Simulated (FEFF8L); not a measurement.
# Fine structure above the Si K edge of YbCu₂Si₂

YbCu₂Si₂ (space group I4/mmm, No. 139), with a = 4.037 Å and c = 9.803 Å. The EXAFS of the Si atoms was computed with FEFF from the structure: scattering paths within 5 Å, amplitude factor 1. Left: the oscillations, weighted by k². Right: the size of their Fourier transform over k from 3 to 11.5 1/Å. Ticks at the foot mark the neighbours' distances.

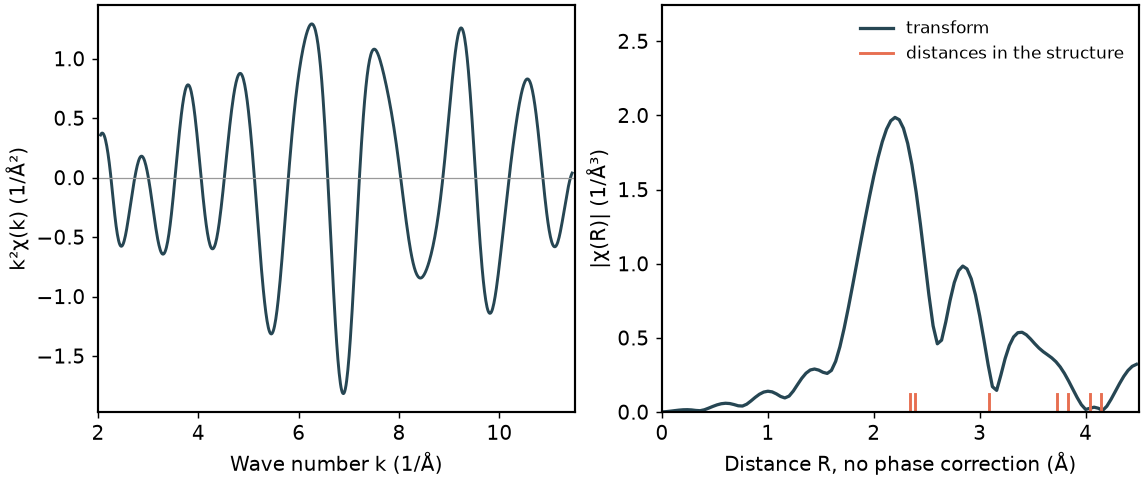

The transform's highest peak stands at 2.20 Å, 0.18 Å short of the nearest shell (one Si at 2.34 Å and four Cu at 2.39 Å): without a phase correction peaks appear at too small a distance. Farther out follow four Yb at 3.08 Å, one Yb at 3.73 Å and four Si at 3.84 Å. Thermal motion is put in for 77 K by a Debye model, whose Debye temperature of 280 K is assumed. One Debye temperature serves for all pairs, so stiff bonds are damped too much and soft ones too little. The cell is a computed one, so distances may differ a little from measured ones.

Measured cost: 6.6 s on 1 thread of Arm Neoverse V2, shared host (FEFF8L, EXAFS paths, YbCu2Si2, core hole full).
